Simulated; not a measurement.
# H_i (bond centre, by S) in MgS (Fm-3m), charge +1, part 2 of 2

Aim: the structure, spin and electronic states of H_i (bond centre, by S) in MgS (Fm-3m) with charge +1. The model is a cell of 54 host atoms with 1 H put in.

Plane-wave PAW DFT, PBEsol; relaxation and single points of a defect supercell at fixed charge in a uniform background.

So far: The structure; Relaxation, PBEsol.

## 3. Single point

Level of this step: plane-wave PAW DFT, PBEsol; single point of a charged defect supercell on the structure relaxed with PBEsol.

The relaxed structure is kept and the sampling changed to a 2×2×2 shifted mesh. This run also reports how far each state near the gap is spread.

The sampling is now a 2×2×2 shifted mesh.

File qp1.point/input.yaml:

```yaml
crystal:
  checkpoint: "../qp1.relax.run"
  host: checkpoint
total_charge: 1
basis:
  ecutwfc: 420
  xc_grid: 2
hamiltonian:
  xc: pbesol
kpoints:
  mp_grid: { grid: [2, 2, 2], shift: [0.5, 0.5, 0.5] }
scf:
  occupations: { method: fermi_dirac, width: 0.01 }
  max_iter: 100
output:
  forces: true
  eigenvalues: true
  charged_corrections:
    epsilon: 5.53
    static_epsilon: 14.81
    defect_position: [0.416667, 0.583333, 0.583333]
  eigenstates: { localisation: true }
  populations: true
  band_densities: [{ bands: [v1, v1] }, { bands: [c1, c1] }]
  write_density: true
  write_potential: true
  volumetric_format: npy
checkpoint:
  read: "../qp1.relax.run"
  write: "../qp1.point.run"
  compress: false
  write_wavefunctions: false
  write_every: 100000
```

Command:

```
$ dft run input.yaml --threads 4 --pin off --max-ram 7536MiB --backend cpu --events-out ev --progress --plain --runs-dir out
```

Numbers of over 12 decimals in the logs are rounded to 6 here.

What it wrote:

```text
[...]
crystal.checkpoint: the structure is that of <dir>, a `relax` run, at its step 11: its result, under pbesol at a charge of 1 e; 55 atoms read, 0 with a starting moment; crystal.structure_sha256 for this input is
[...]
Crystal: 55 atoms, lattice volume = 939.229 Å³
Basis set: ecut = 420 eV, 18197 PW (Γ), exchange–correlation on 150×150×150 points (8 copies of the dense FFT grid, shifted against one another)
Bands: 271, of which v1, the nominal top of the filled ones, is band 216 counted from 1 (215 counted from 0)
Symmetry: 1 space group operations
[...]
k-points: 4 of 8 (time reversal used)
[...]
iter 1 solved again at ethr=2.14e-5 eV; its pass at ethr=3.10e-3 eV (dr2=9.22e-2 eV) is discarded
[...]
SCF iter   6: F=-75619.977992 eV  HF=-75619.977992 eV  |F-HF|=1.12e-9  |Δ(HF+E_count)|=   1.64e-7  Δρ=2.34e-6  dr2=3.73e-8  ethr=2.31e-11  ⟨swp⟩=19.0  Hψ=9313  notcnv=0
SCF 1 converged in 6 iterations: F = -75619.977992 eV  dr2 = 3.73e-8
[...]
SCF converged after 6 iterations
Free energy (F): -75619.977992 eV
[...]
Internal energy: -75619.977992 eV  (E = F + TS)
E sigma→0 (E₀):  -75619.977992 eV
Fermi energy:    7.945331 eV
[...]
--- Forces (eV/Å), atoms counted from 1 ---
  atom   1  Mg     0.00996732    -0.00229702    -0.00015672
  atom   2  S      0.00474763    -0.01199020     0.00506309
  [... 9 atoms left out ...]
  atom  12  S      0.00370523     0.00332513     0.01314713
  [... 3 atoms left out ...]
  atom  16  S     -0.00239155    -0.01232509     0.01008217
  [... 11 atoms left out ...]
  atom  28  S     -0.06206060    -0.08036067    -0.06454341
  atom  29  Mg     0.00324402     0.00425413     0.01010834
  atom  30  S     -0.00128510     0.01347650     0.00906233
  [... 2 atoms left out ...]
  atom  33  Mg    -0.00098583     0.00829124     0.00633450
  atom  34  S      0.08199691     0.05566650     0.07747477
  atom  35  Mg     0.00558688     0.00049041    -0.00792107
  [... 11 atoms left out ...]
  atom  47  Mg    -0.00389868     0.00836935    -0.00037074
  [... 7 atoms left out ...]
  atom  55  H     -0.01174248     0.01597069    -0.01349086
  max |Σ_I F_I| component: 4.18e-6 eV/Å
--- Charged-cell corrections in eV (Makov–Payne, q = +1.000 e, ε = 5.530 of the electrons, 14.810 with the ions) ---
[...]
E_corr1          = +0.383983  (monopole, q²α_M/2εL)
  F Makov-Payne    = n/a  (the rows are of the electrons' constant alone; dft place-levels tells what screens the charge)
[...]
--- Band table (eV) ---
[...]
[... further k-points left out ...]
--- Löwdin populations: 55 sites ---
  site symbol       q [e]
     0     Mg      8.5490
     1      S      7.2766
  [... 9 atoms left out ...]
    11      S      7.2757
  [... 3 atoms left out ...]
    15      S      7.2750
  [... 11 atoms left out ...]
    27      S      6.8159
    28     Mg      8.5583
    29      S      7.2752
  [... 2 atoms left out ...]
    32     Mg      8.5593
    33      S      7.1652
    34     Mg      8.5507
  [... 11 atoms left out ...]
    46     Mg      8.5586
  [... 7 atoms left out ...]
    54      H      0.9536
  spilling = 0.009534 (of n_electrons = 432.000000)
--- Band densities, each state counted as filled ---
  window                                       electrons  max residual (eV)  cut levels
  bands: [v1, v1]                               2.000000             1.6e-9           0
  bands: [c1, c1]                               2.000000             4.8e-4           0
```

Run time: 85 s. Hardware: 4 threads of Arm Neoverse V1, shared host; peak memory 4.4 GiB.

The column dr2 measures how far the density is from self-consistency, as an energy; F and HF (Harris–Foulkes) agree once it is small.

Under PBEsol at a 2×2×2 shifted mesh the largest force component on this structure is 0.08 eV/Å.

From eigenstates.tsv, first k-point; energies on the run's zero. The participation number counts the atoms that a state is spread over, of 55; bands count from 0.

```tsv
spin	band	energy (eV)	occupation	participation	largest share on	share
both	210	6.037	2.00	29.5	S20	0.06
both	211	6.044	2.00	27.8	S36	0.06
both	212	6.147	2.00	33.3	S22	0.04
both	213	6.170	2.00	32.9	S54	0.04
both	214	6.433	2.00	32.8	S48	0.04
both	215	6.445	2.00	33.4	S20	0.04
both	216	9.815	0.00	18.1	S28	0.14
both	217	9.973	0.00	36.2	Mg35	0.05
both	218	10.103	0.00	39.7	Mg53	0.05
both	219	10.311	0.00	34.4	S28	0.08
both	220	10.354	0.00	41.6	Mg5	0.04
```

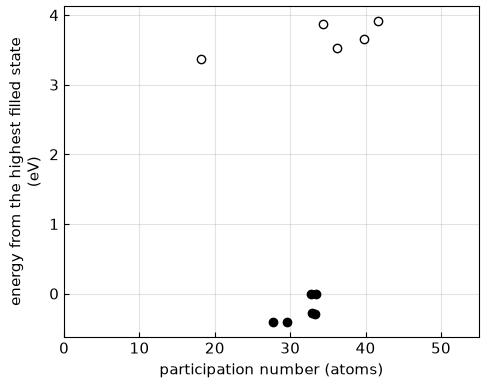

States next to the filling edge at the first k-point: energy against spread. Filled marks are occupied, open marks empty.

Under PBEsol at the first k-point of a 2×2×2 shifted mesh, the highest filled state is spread over 33 of 55 atoms, and the lowest empty one, 3.37 eV above it, is spread over 18 of 55 atoms.

Löwdin populations of the atoms near the centre, and their excess over far atoms of the same element, which can also hold differences between inequivalent host sites (the log counts sites from 0):

```tsv
atom	distance from the centre (Å)	electrons	excess
H55	1.05	0.954	-
S28	1.26	6.816	-0.461
Mg35	1.54	8.551	-0.007
S34	2.75	7.165	-0.112
S16	2.87	7.275	-0.002
S30	2.88	7.275	-0.002
Mg33	2.95	8.559	0.002
S12	2.95	7.276	-0.001
```

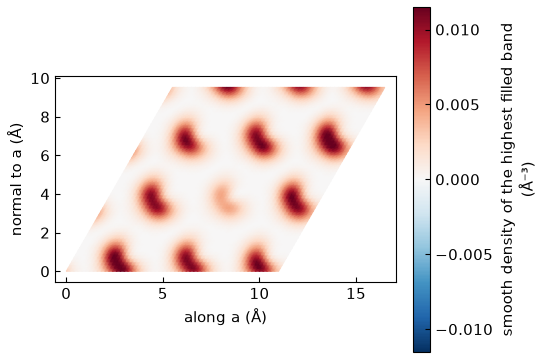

Smooth density of the highest filled band in the ac plane at fractional y = 0.583, through the centre.

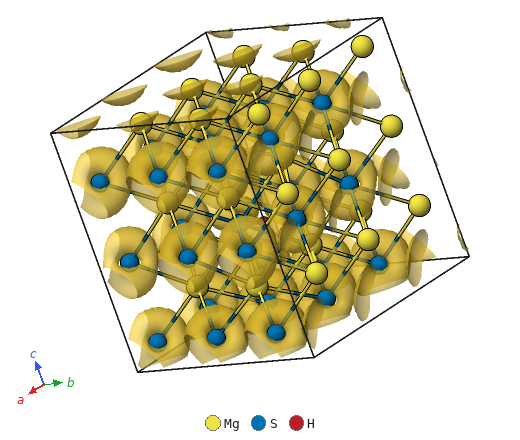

Surface of smooth density of the highest filled band = 0.0073 Å⁻³, which holds about 50 % of the integral of its size.

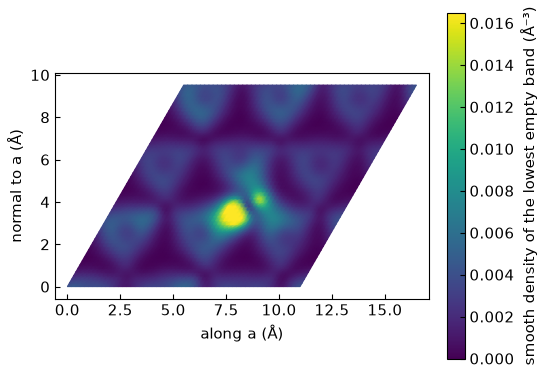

Smooth density of the lowest empty band in the ac plane at fractional y = 0.583, through the centre.

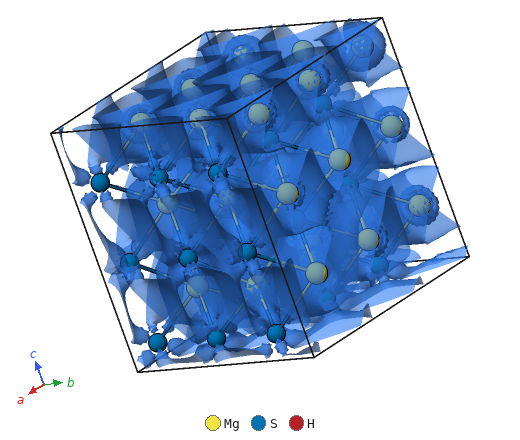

Surface of smooth density of the lowest empty band = 0.0021 Å⁻³, which holds about 70 % of the integral of its size.

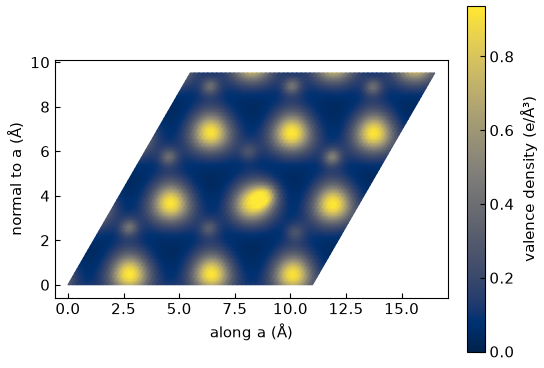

Valence density in the ac plane at fractional y = 0.583, through the centre. It is the smooth field of the valence electrons, not physical close to the nuclei.

From the caveats of place-levels on the PBEsol run of this state at a 2×2×2 shifted mesh, each cut to its opening words:

- charge +1: it parts from the run at its places by a charge that spreads by about 3.3 Å along one vector (1.6 Å or more is wide), by its potential at epsilon 5.53, taken [...]
- charge +1: its alignment with the host at atomic sites is doubtful: the cell is too small to show whether the defect's potential has decayed: take a larger one
- charge +1: the far atoms show a dipole or second moment of the defect's charge, for which the correction takes or leaves out 0.089 eV: further moments aren't read, and [...]

## 4. What came out

```
charge                                                                 : +1
total moment                                                           : none, the run has no spin polarisation
energy gained in the first finished relaxation of this state as set up : 3.13 eV, from the start as set up
largest displacement from the places given at the start                : 1.05 Å
neighbours of H55                                                      : S 1.43, S 2.05, Mg 2.13, Mg 2.13, Mg 3.01, Mg 3.07 Å
highest filled state at the first k-point                              : spread over 33 of 55 atoms
lowest empty state at the first k-point                                : 3.37 eV above it, spread over 18 of 55 atoms
```

At charge +1 the cell relaxes by 3.13 eV from its start (a figure that depends in part on that start) in its first finished relaxation; after the last one (PBEsol) atoms stand up to 1.05 Å from the places given at the start; at the first k-point the highest filled state is spread over 33 of 55 atoms and the lowest empty one lies 3.37 eV above it. place-levels (PBEsol) holds charge +1 at 0 μB, and puts (+1/0) at 2.47 eV (no change of the lowest state) above the valence top, with a gap of 2.73 eV. The energy fell by 3.133 eV from the randomly displaced start; against the sites as typed, H55 ends farthest off, by 1.05 Å, once the mean shift is taken out. H55 ends 1.05 Å from where it was put, so the defect's name tells the start alone. Against a neutral run at the same places, place-levels reads the difference in charge as wide (3.31 Å where it is widest against the cell, wide from 1.55 Å); the carrier so read can be that of either run. Keep in mind: PBEsol makes the gap too small and tends to spread out bound carriers.

[Logs are printed without paths, hosts, clocks, repeated set-up lines and the standing remarks that a program may print on its own settings, such as how far it seeks lower states.]

[Hosts, paths, dates, database ids (printed as entryN), source tags and the programs' standing remarks are cut or masked in the printed files.]

[A defect's name tells the site on which it was built; relaxed atoms can leave that site.]

[For some hosts the program warned that the k-mesh of the response run may be too coarse for force constants and the static dielectric constant; such warnings are not shown here.]
